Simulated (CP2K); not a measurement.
# HF/6-311+G(d,p) run of C2H4F2 (SMILES CC(F)F)

Aim: the energy change on altering one bond length of C2H4F2 at HF/6-311+G**, from 2 runs. 

Program for the calculation: CP2K 2026.2.

**The experiment to reproduce.**

NIST CCCBDB quotes, for the gas: dipole moment 2.27 D.

The results are compared with them further down.

## 1. The molecule

The species is C2H4F2 (8 atoms), meant as a singlet with charge 0. As SMILES, `CC(F)F`. The coordinates come from a PBE0-D4/def2-TZVP relaxation.

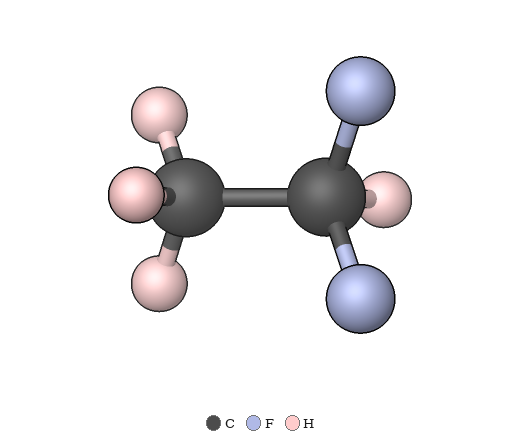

Viewed from a chosen angle; carbon dark grey, fluorine light blue, hydrogen pink.

## 2. The energy at HF/6-311+G(d,p)

The input, job.inp:

```
&FORCE_EVAL
 METHOD QUICKSTEP
 &DFT
  BASIS_SET_FILE_NAME ./6_311pgss.basis
  POTENTIAL_FILE_NAME POTENTIAL
  CHARGE 0
  MULTIPLICITY 1
  &QS
   METHOD GAPW
   EPS_DEFAULT 1.0E-10
  &END QS
  &MGRID
   CUTOFF 280
   REL_CUTOFF 50
   NGRIDS 4
  &END MGRID
  &POISSON
   PERIODIC NONE
   POISSON_SOLVER MULTIPOLE
  &END POISSON
  &SCF
   SCF_GUESS ATOMIC
   EPS_SCF 1.0E-07
   MAX_SCF 80
   ADDED_MOS 10
   &DIAGONALIZATION
    ALGORITHM STANDARD
   &END DIAGONALIZATION
   &MIXING
    METHOD DIRECT_P_MIXING
    ALPHA 0.4
   &END MIXING
  &END SCF
  &XC
   &XC_FUNCTIONAL NONE
   &END XC_FUNCTIONAL
   &HF
    FRACTION 1
    &SCREENING
     EPS_SCHWARZ 1.0E-10
     SCREEN_ON_INITIAL_P F
    &END SCREENING
    &INTERACTION_POTENTIAL
     POTENTIAL_TYPE COULOMB
    &END INTERACTION_POTENTIAL
    &MEMORY
     MAX_MEMORY 1050
    &END MEMORY
   &END HF
  &END XC
  &PRINT
   &MOMENTS
    PERIODIC F
    REFERENCE COM
    MAX_MOMENT 1
   &END MOMENTS
   &MO ON
    ENERGIES T
    OCCUPATION_NUMBERS T
    NDIGITS 6
    &EACH
     QS_SCF 0
    &END EACH
    ADD_LAST NUMERIC
   &END MO
   &LOWDIN ON
   &END LOWDIN
   &HIRSHFELD OFF
   &END HIRSHFELD
  &END PRINT
 &END DFT
 &SUBSYS
  &CELL
   ABC [angstrom] 10.6 11 10.9
   PERIODIC NONE
  &END CELL
  &COORD
   C      5.315650     6.304000     5.588350
   C      5.260350     4.808200     5.556850
   F      6.237850     4.283000     6.344150
   F      5.480550     4.354300     4.293150
   H      6.293750     6.638300     5.239650
   H      5.155150     6.659200     6.606850
   H      4.541350     6.717000     4.941050
   H      4.306250     4.390000     5.894550
  &END COORD
  &KIND C
   BASIS_SET 6-311pGss
   POTENTIAL ALL
   LEBEDEV_GRID 194
   RADIAL_GRID 100
  &END KIND
  &KIND F
   BASIS_SET 6-311pGss
   POTENTIAL ALL
   LEBEDEV_GRID 194
   RADIAL_GRID 100
  &END KIND
  &KIND H
   BASIS_SET 6-311pGss
   POTENTIAL ALL
   LEBEDEV_GRID 194
   RADIAL_GRID 100
  &END KIND
 &END SUBSYS
&END FORCE_EVAL
&GLOBAL
 PROJECT_NAME job
 RUN_TYPE ENERGY
 PRINT_LEVEL MEDIUM
&END GLOBAL
```

On the command line:

```console
$ OMP_NUM_THREADS=1 cp2k.psmp -i job.inp > job.out 2>&1
```

What it wrote:

```text
CP2K| version string:                                       CP2K version 2026.2
[...]
 GLOBAL| Method name                                                        CP2K
[...]
 GLOBAL| Run type                                                         ENERGY
[...]
 DFT| Spin restricted Kohn-Sham (RKS) calculation                            RKS
 DFT| Multiplicity                                                             1
[...]
 DFT| Charge                                                                   0
[...]
 QS| Method:                                                                GAPW
[...]
 QS| Density cutoff [a.u.]:                                                140.0
[...]
 QS| Relative density cutoff [a.u.]:                                        25.0
[...]
                             - Atoms:                                          8
[...]
                             - Spherical basis functions:                    112
[...]
 Number of electrons:                                                         34
[...]
     1 P_Mix/Diag. 0.40E+00    4.1     0.33872254      -277.9965160716 -2.78E+02
[...]
    16 DIIS/Diag.  0.68E-07    0.6     8.4957E-09      -277.0292316102  2.84E-13
  *** SCF run converged in    16 steps ***
[...]
  Overlap energy of the core charge distribution:               0.00000350131780
  Self energy of the core charge distribution:               -272.99416844317636
  Core Hamiltonian energy:                                    -22.06567749281642
  Hartree energy:                                              73.84545846202866
  Exchange-correlation energy:                                  0.00000000000000
  Hartree-Fock Exchange energy:                               -31.99443425682238
[...]
                     Mulliken Population Analysis
 #  Atom  Element  Kind  Atomic population                           Net charge
       1     C        1          6.357544                             -0.357544
       2     C        1          5.784464                              0.215536
       3     F        2          9.216169                             -0.216169
       4     F        2          9.216190                             -0.216190
       5     H        3          0.847508                              0.152492
       6     H        3          0.855596                              0.144404
       7     H        3          0.855617                              0.144383
       8     H        3          0.866912                              0.133088
 # Total charge                             34.000000                 -0.000000
[...]
  Dipole moment [Debye]
    X= -0.1741875E+01 Y=  0.1882316E+01 Z=  0.7088247E+00  Total=      2.6607656
 ENERGY| Total FORCE_EVAL ( QS ) energy [hartree]           -277.029231610240402
[...]
```

It took 16 s on 1 thread of Intel Xeon Platinum 8488C (Sapphire Rapids), shared host; peak memory 0.76 GiB.

## 3. The distorted shape at the same level

The input, mol.inp:

```
&global
 project mol
 run_type ENERGY
 print_level MEDIUM
&end global
&force_eval
 method QS
 &dft
  basis_set_file_name ./6_311pgss.basis
  potential_file_name POTENTIAL
  charge 0
  multiplicity 1
  &qs
   method GAPW
   eps_default 1.0E-10
  &end qs
  &mgrid
   cutoff 280
   rel_cutoff 50
   ngrids 4
  &end mgrid
  &poisson
   periodic NONE
   poisson_solver MULTIPOLE
  &end poisson
  &scf
   scf_guess ATOMIC
   eps_scf 1.0E-07
   max_scf 80
   added_mos 5
   &diagonalization
    algorithm STANDARD
   &end diagonalization
   &mixing
    method DIRECT_P_MIXING
    alpha 0.4
   &end mixing
  &end scf
  &xc
   &xc_functional NONE
   &end xc_functional
   &hf
    fraction 1
    &screening
     eps_schwarz 1.0E-10
     screen_on_initial_p F
    &end screening
    &interaction_potential
     potential_type COULOMB
    &end interaction_potential
    &memory
     max_memory 1050
    &end memory
   &end hf
  &end xc
  &print
   &moments
    periodic F
    reference COM
    max_moment 1
   &end moments
   &mo ON
    energies T
    occupation_numbers T
    ndigits 6
    &each
     qs_scf 0
    &end each
    add_last NUMERIC
   &end mo
   &lowdin ON
   &end lowdin
   &hirshfeld OFF
   &end hirshfeld
   &mo_molden ON
    ndigits 8
   &end mo_molden
  &end print
 &end dft
 &subsys
  &cell
   abc [angstrom] 11.1 11.1 10.9
   periodic NONE
  &end cell
  &coord
   C      5.804154     6.405041     5.588350
   C      5.748854     4.909241     5.556850
   F      6.726354     4.384041     6.344150
   F      5.969054     4.455341     4.293150
   H      6.782254     6.739341     5.239650
   H      5.643654     6.760241     6.606850
   H      5.029854     6.818041     4.941050
   H      4.317746     4.281959     6.063386
  &end coord
  &kind C
   basis_set 6-311pGss
   potential ALL
   lebedev_grid 194
   radial_grid 100
  &end kind
  &kind F
   basis_set 6-311pGss
   potential ALL
   lebedev_grid 194
   radial_grid 100
  &end kind
  &kind H
   basis_set 6-311pGss
   potential ALL
   lebedev_grid 194
   radial_grid 100
  &end kind
 &end subsys
&end force_eval
```

On the command line:

```console
$ OMP_NUM_THREADS=1 cp2k.psmp mol.inp > mol.out
```

What it wrote:

```text
CP2K| version string:                                       CP2K version 2026.2
[...]
 GLOBAL| Method name                                                        CP2K
[...]
 GLOBAL| Run type                                                         ENERGY
[...]
 DFT| Spin restricted Kohn-Sham (RKS) calculation                            RKS
 DFT| Multiplicity                                                             1
[...]
 DFT| Charge                                                                   0
[...]
 QS| Method:                                                                GAPW
[...]
 QS| Density cutoff [a.u.]:                                                140.0
[...]
 QS| Relative density cutoff [a.u.]:                                        25.0
[...]
                             - Atoms:                                          8
[...]
                             - Spherical basis functions:                    112
[...]
 Number of electrons:                                                         34
[...]
     1 P_Mix/Diag. 0.40E+00    4.0     0.33010296      -277.6920621594 -2.78E+02
[...]
    16 DIIS/Diag.  0.41E-06    0.7     0.00000008      -276.9401193661 -5.68E-14
  *** SCF run converged in    16 steps ***
[...]
  Overlap energy of the core charge distribution:               0.00000273224927
  Self energy of the core charge distribution:               -272.99416844317636
  Core Hamiltonian energy:                                    -22.48978955633241
  Hartree energy:                                              74.24461262985831
  Exchange-correlation energy:                                  0.00000000000000
  Hartree-Fock Exchange energy:                               -31.81402803639001
[...]
                     Mulliken Population Analysis
 #  Atom  Element  Kind  Atomic population                           Net charge
       1     C        1          6.332503                             -0.332503
       2     C        1          5.927476                              0.072524
       3     F        2          9.146449                             -0.146449
       4     F        2          9.146492                             -0.146492
       5     H        3          0.845741                              0.154259
       6     H        3          0.844659                              0.155341
       7     H        3          0.844735                              0.155265
       8     H        3          0.911945                              0.088055
 # Total charge                             34.000000                  0.000000
[...]
  Dipole moment [Debye]
    X= -0.1088151E+01 Y=  0.2165953E+01 Z=  0.4777811E+00  Total=      2.4705671
 ENERGY| Total FORCE_EVAL ( QS ) energy [hartree]           -276.940119366074953
[...]
```

Wall time 17 s (1 thread of Intel Xeon Platinum 8488C (Sapphire Rapids), shared host); peak memory 0.81 GiB.

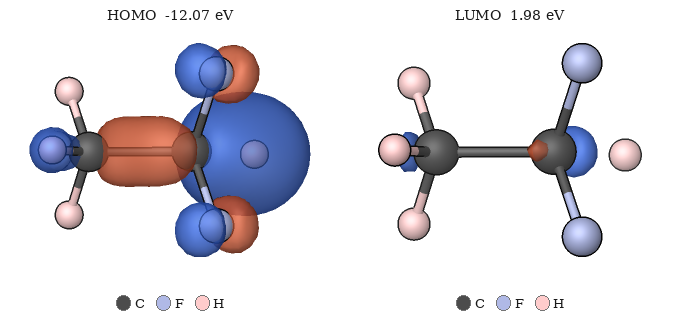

Frontier orbitals of this run, surfaces at ±0.2 Å^-3/2.

## 4. What came out

At HF/6-311+G**:

| quantity | value |
| --- | --- |
| first shape: total energy | -277.02923 Eh |
| first shape: dipole moment | 2.66 D |
| first shape: HOMO energy | -14.12 eV |
| first shape: LUMO energy | 1.91 eV |
| first shape: HOMO–LUMO gap | 16.03 eV |
| distorted shape: total energy | -276.94012 Eh |
| distorted shape: dipole moment | 2.47 D |
| distorted shape: HOMO energy | -12.07 eV |
| distorted shape: LUMO energy | 1.98 eV |
| distorted shape: HOMO–LUMO gap | 14.05 eV |
| energy change with the C2–H8 bond stretched from 1.095 to 1.643 Å | 2.425 eV |

What this shows: With the C2–H8 bond stretched from 1.095 to 1.643 Å the energy rises by 2.42 eV (56 kcal/mol). The first shape isn't relaxed at this level, so the change isn't measured from a minimum. The measured dipole moment is 2.27 D (NIST CCCBDB); the computed value is 0.39 D (17 %) too high.
